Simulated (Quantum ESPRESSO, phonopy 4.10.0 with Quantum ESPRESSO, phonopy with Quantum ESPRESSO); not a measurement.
# KBr (Pm-3m): linear response and finite displacements, part 4 of 4

Aim: phonons of KBr (Pm-3m) by perturbation theory and by displaced supercells.

Quantum ESPRESSO 7.5; DFT LDA, scalar-relativistic, plane waves, JTH PAW pseudopotentials.

So far. Step 11 (The LO-TO splitting (1 0 0)): The field moves one mode, from 106 to 163 cm⁻¹; the others stay. Step 13 (A changed mass): The top of the path falls from 163 to 133 cm⁻¹, a ratio of 0.82; a mode of that atom alone would give 0.71. The relaxed cell has a = 3.833 Å (conventional setting).

**16. Force constants by phonopy**

Forces over shifts give the constants, and symmetry fills in the rest; only wavevectors that fit the supercell are exact.

This step: DFT LDA, scalar-relativistic, plane waves, JTH PAW pseudopotentials (phonopy 4.10.0 with Quantum ESPRESSO 7.5).

File phonons.py:

```python
import numpy as np
from ase.io import read
from phonopy import Phonopy
from phonopy.structure.atoms import PhonopyAtoms

cell = PhonopyAtoms(symbols=['K', 'Br'],
                    cell=[[3.83269565, 0.0, 0.0], [0.0, 3.83269565, 0.0], [0.0, 0.0, 3.83269565]],
                    scaled_positions=[[0.0, 0.0, 0.0], [0.5, 0.5, 0.5]])
ph = Phonopy(cell, supercell_matrix=np.diag([2, 2, 2]), primitive_matrix=np.eye(3))
ph.generate_displacements(distance=0.03)
n = len(ph.supercells_with_displacements)
print('displaced supercells:', n, 'of', len(ph.supercell), 'atoms')
forces = np.array([read(f'disp-{i + 1:03d}.out', format='espresso-out').get_forces() for i in range(n)])
ph.forces = forces - forces.mean(axis=1, keepdims=True)
ph.produce_force_constants()
ph.symmetrize_force_constants()
ph.run_mesh([2, 2, 2], is_gamma_center=True)
m = ph.get_mesh_dict()
for q, w, f in zip(m['qpoints'], m['weights'], m['frequencies']):
    print('q', np.round(q, 4), 'weight', w, 'THz', np.round(f, 3))
ph.run_mesh([15, 15, 15], is_gamma_center=True)
ph.run_thermal_properties(temperatures=[100, 300, 600, 900], cutoff_frequency=0.05)
for t, F, S, C in zip(*ph.thermal_properties.thermal_properties):
    print(f'T {t:.0f} K  F {F:.3f} kJ/mol  S {S:.3f} J/K/mol  Cv {C:.3f} J/K/mol')
```

The run is started by

```bash
python phonons.py
```

What it wrote:

```text
<dir> DeprecationWarning: get_mesh_dict() is deprecated. Use the mesh property to access the Mesh result object; its qpoints, weights, frequencies, eigenvectors, and group_velocities attributes replace the dict keys.
  m = ph.get_mesh_dict()
displaced supercells: 2 of 16 atoms
q [0. 0. 0.] weight 1 THz [-0.     0.     0.     3.186  3.186  3.186]
q [-0.5  0.   0. ] weight 3 THz [1.732 1.732 2.444 2.444 3.313 4.707]
q [-0.5 -0.5  0. ] weight 3 THz [1.477 2.286 2.56  2.56  3.907 3.907]
q [-0.5 -0.5 -0.5] weight 1 THz [2.886 2.886 2.886 3.528 3.528 3.528]
T 100 K  F 1.541 kJ/mol  S 42.126 J/K/mol  Cv 42.807 J/K/mol
T 300 K  F -12.856 kJ/mol  S 93.613 J/K/mol  Cv 49.007 J/K/mol
T 600 K  F -46.654 kJ/mol  S 127.858 J/K/mol  Cv 49.659 J/K/mol
T 900 K  F -88.239 kJ/mol  S 148.021 J/K/mol  Cv 49.781 J/K/mol
```

Numbers from this step:

```
mean frequency                                                     : 93.3 cm⁻¹
Debye temperature (second moment)                                  : 182 K
logarithmic mean frequency                                         : 87.9 cm⁻¹
lowest mode on the q mesh (acoustic ones at the zone centre apart) : 49.25 cm⁻¹
zero-point energy per atom                                         : 17.34 meV
vibrational entropy at 300 K                                       : 46.73 J/(mol atoms K)
```

No LO-TO term; unit eigenvectors of the mass-weighted matrix. The modes at Γ (shares of kinetic energy by element, %):

```
mode  frequency (cm⁻¹)  symmetry  K %  Br %
   1               0.0       T1u   33    67
   2               0.0       T1u   33    67
   3               0.0       T1u   33    67
   4             106.3       T1u   67    33
   5             106.3       T1u   67    33
   6             106.3       T1u   67    33
```

Frequencies (cm⁻¹) at each irreducible wavevector; negative means imaginary. Frequencies by wavevector:

```
 q (fractions)  star  mode 1  mode 2  mode 3  mode 4  mode 5  mode 6
         0 0 0     1       0       0       0   106.3   106.3   106.3
      -0.5 0 0     3   57.79   57.79   81.53   81.53   110.5     157
   -0.5 -0.5 0     3   49.25   76.27    85.4    85.4   130.3   130.3
-0.5 -0.5 -0.5     1   96.28   96.28   96.28   117.7   117.7   117.7
```

Phonopy, LO-TO term from ph.x's tensors. Phonon branches along the path, in cm⁻¹:

```
    point  branch 1  branch 2  branch 3  branch 4  branch 5  branch 6
        Γ         0         0         0       106       106       163
        X        58        58        82        82       110       157
        M        49        76        85        85       130       130
        Γ         0         0         0       106       106       163
        R        96        96        96       118       118       118
        X        58        58        82        82       110       157
jump to R        96        96        96       118       118       118
        M        49        76        85        85       130       130
```

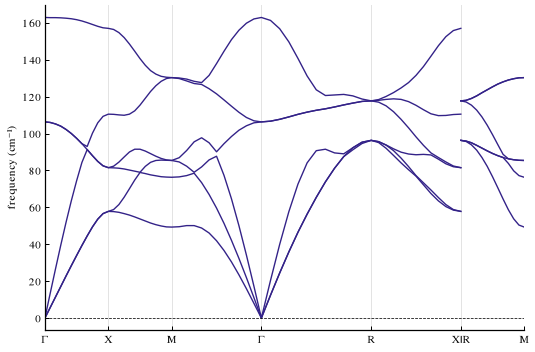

Phonon branches along the path.

The phonon density of states has structure finer than the step of the table below, so its rows give means over 10 cm⁻¹, whole bins alone (the curve runs from -10 to 178 cm⁻¹). Peaks (cm⁻¹: height): Br 53.8: 0.0482, 91.5: 0.0774; K 88.0: 0.0540, 123.4: 0.0491.

Phonopy on the run's constants, 15x15x15 mesh, Gaussian sigma 2.0 cm-1. Table of phonon density of states by wavenumber; means over each step; values in 1/cm⁻¹/cell:

```
wavenumber (cm⁻¹)       Br        K
                0   6.3e-5   3.3e-5
               10   4.9e-4   2.3e-4
               20  0.00222  0.00102
               30  0.00560  0.00239
               40   0.0117  0.00422
               50   0.0345  0.00640
               60   0.0396  0.00570
               70   0.0334  0.00586
               80   0.0399   0.0317
               90   0.0659   0.0501
              100   0.0237   0.0321
              110   0.0175   0.0313
              120   0.0122   0.0447
              130  0.00683   0.0404
              140  0.00217   0.0209
              150  0.00234   0.0157
              160  0.00179  0.00713
              170   2.9e-5   7.0e-5
```

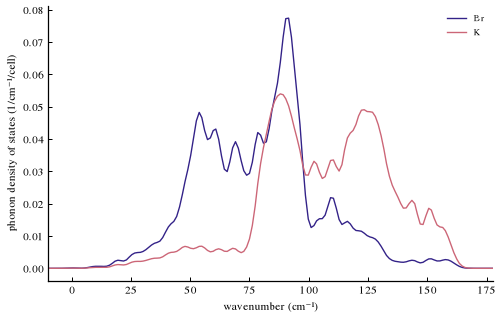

Phonon density of states, plotted against wavenumber.

Harmonic thermodynamic functions per atom, summed over the density of states scaled to three modes an atom; melting is ignored. Thermodynamic functions:

```
T (K)  F_vib (meV/atom)  S (J/mol-atom/K)  C_V (J/mol-atom/K)
    0             17.34                 0                   0
   50             15.94             8.394               14.29
  100              8.14             21.03               21.31
  200            -22.66              36.9               23.95
  300            -66.33             46.73               24.49
  400            -118.6             53.81               24.69
  500            -177.3             59.33               24.78
  600            -241.2             63.85               24.83
  700            -309.4             67.68               24.86
  800            -381.4                71               24.88
  900            -456.5             73.93               24.89
 1000            -534.5             76.56                24.9
```

The path and the densities of states were interpolated afterwards from the same force constants, with ph.x's ε∞ and Born charges for the LO-TO term.

**17. The two compared: QE ph.x and QE displaced cells**

Worked out from the results:

```yaml
root_mean_square_difference: 0.09 cm⁻¹
largest_difference: 0.2 cm⁻¹
root_mean_square_difference_on_the_path: 0.1 cm⁻¹
largest_difference_on_the_path: 0.2 cm⁻¹
```

The 12 of 21 modes that differ most. Frequencies side by side:

```
q (reciprocal lattice)  mode  QE ph.x (cm⁻¹)  QE displaced cells (cm⁻¹)
              0 0 -0.5     3           81.49                      81.53
              0 0 -0.5     4           81.49                      81.53
              0 0 -0.5     5           110.6                      110.5
           0 -0.5 -0.5     1           49.35                      49.25
           0 -0.5 -0.5     2           76.23                      76.27
           0 -0.5 -0.5     3           85.53                       85.4
           0 -0.5 -0.5     4           85.53                       85.4
           0 -0.5 -0.5     5           130.3                      130.3
           0 -0.5 -0.5     6           130.3                      130.3
        -0.5 -0.5 -0.5     1           96.48                      96.28
        -0.5 -0.5 -0.5     2           96.48                      96.28
        -0.5 -0.5 -0.5     3           96.48                      96.28
```

The two runs side by side. Further quantities:

```
                 quantity  QE ph.x  QE displaced cells
CPU time (s, shared host)      210                 140
```

The interpolated bands of the two lie on top of each other.

At the solved wavevectors the largest difference (acoustic modes at Γ apart) is 0.1 % of the highest mode.

**18. Results**

- space group after relaxation: Pm-3m
- volume per atom: 28.2 Å³
- gap on the k-mesh: 4.01 eV
- highest optical zone-centre mode (no LO-TO term): 106.3 cm⁻¹
- highest mode moved by the LO-TO term: 162.8 cm⁻¹
- mean high-frequency dielectric constant: 3.15
- largest Born charge in size (third of the trace): 1.20 e
- mean static dielectric constant: 7.39
- q mesh: 2×2×2
- lowest mode on the q mesh (acoustic ones at the zone centre apart): 49.4 cm⁻¹
- zero-point energy per atom: 17.4 meV
- heat capacity at 300 K: 24.5 J/(mol atoms K)
- vibrational entropy at 300 K: 46.7 J/(mol atoms K)
- imaginary modes on the q mesh: none

**Reading.** QE ph.x and QE displaced cells agree to 0.20 cm⁻¹ (0.1 % of the highest mode compared) on all solved modes but the acoustic ones at Γ, without the LO-TO term. KBr (Pm-3m) is dynamically stable on the 2×2×2 mesh; its spectrum reaches 163 cm⁻¹. At the LDA level the optical modes of KBr (Pm-3m) at the zone centre (no LO-TO term) lie at 106 cm⁻¹. Along the directions run, the highest mode that the macroscopic field moves lies at 163 cm⁻¹. Lattice motion raises the mean dielectric constant from 3.147 to 7.390. The Born charge of Br is -1.203 e against a formal charge of -1, somewhat above it. The Lyddane-Sachs-Teller relation holds: (ωLO/ωTO)² is 2.35 and ε₀/ε∞ is 2.35. These are harmonic frequencies at zero temperature: anharmonic shifts and linewidths and thermal expansion are left out. The q mesh stands for a supercell only 7.7 Å across, so branches between the solved wavevectors are rough. The structure comes from a database and need not be the phase that is stable at ambient conditions.

Wall times in the study that this comes from, which may hold more runs than are used here (LDA, KBr, cutoff 40 Ry), on shared hosts:

| program | run | atoms | k-mesh | q-mesh | supercell | hardware | runs | wall time |
| --- | --- | --- | --- | --- | --- | --- | --- | --- |
| Quantum ESPRESSO's pw.x | SCF | 2 | 4×4×4 | – | – | 4 MPI ranks of AMD EPYC 9R45 (Zen 5) | 1 | 2 s |
| Quantum ESPRESSO's pw.x | cell relaxation | 2 | 6×6×6 | – | – | 4 MPI ranks of AMD EPYC 9R45 (Zen 5) | 1 | 11 s |
| Quantum ESPRESSO's pw.x | SCF | 2 | 6×6×6 | – | – | 4 MPI ranks of AMD EPYC 9R45 (Zen 5) | 1 | 2.6 s |
| Quantum ESPRESSO's ph.x | phonons by linear response | 2 | 6×6×6 | 2×2×2 | – | 4 MPI ranks of AMD EPYC 9R45 (Zen 5) | 1 | 51 s |
| Quantum ESPRESSO's q2r.x | real-space force constants | 2 | 6×6×6 | 2×2×2 | – | 1 thread of AMD EPYC 9R45 (Zen 5) | 1 | 0.6 s |
| Quantum ESPRESSO's matdyn.x | phonon dispersion | 2 | 6×6×6 | 2×2×2 | – | 1 thread of AMD EPYC 9R45 (Zen 5) | 3 | 0.61 to 0.62 s each |
| Quantum ESPRESSO's matdyn.x | phonon density of states | 2 | 6×6×6 | 2×2×2 | – | 1 thread of AMD EPYC 9R45 (Zen 5) | 1 | 1.1 s |
| Quantum ESPRESSO's dynmat.x | zone-centre modes, IR and Raman | 2 | 6×6×6 | – | – | 1 thread of AMD EPYC 9R45 (Zen 5) | 2 | 0.57 to 0.58 s each |
| Quantum ESPRESSO's pw.x | SCF | 16 in the unit cell | 3×3×3 | – | 2×2×2 | 1 thread of AMD EPYC 9R45 (Zen 5) | 2 | 70 to 71 s each |

Each time is that of one step. Some steps read the files of earlier runs, which need not all be listed here.

[Host names and launcher messages were left out of these logs when they were recorded.]

[Logs are printed without paths, hosts, clocks, repeated set-up lines and the standing remarks that a program may print on its own settings, such as how far it seeks lower states.]

[Hosts, paths, dates, database ids (printed as entryN), source tags and the programs' standing remarks are cut or masked in the printed files.]
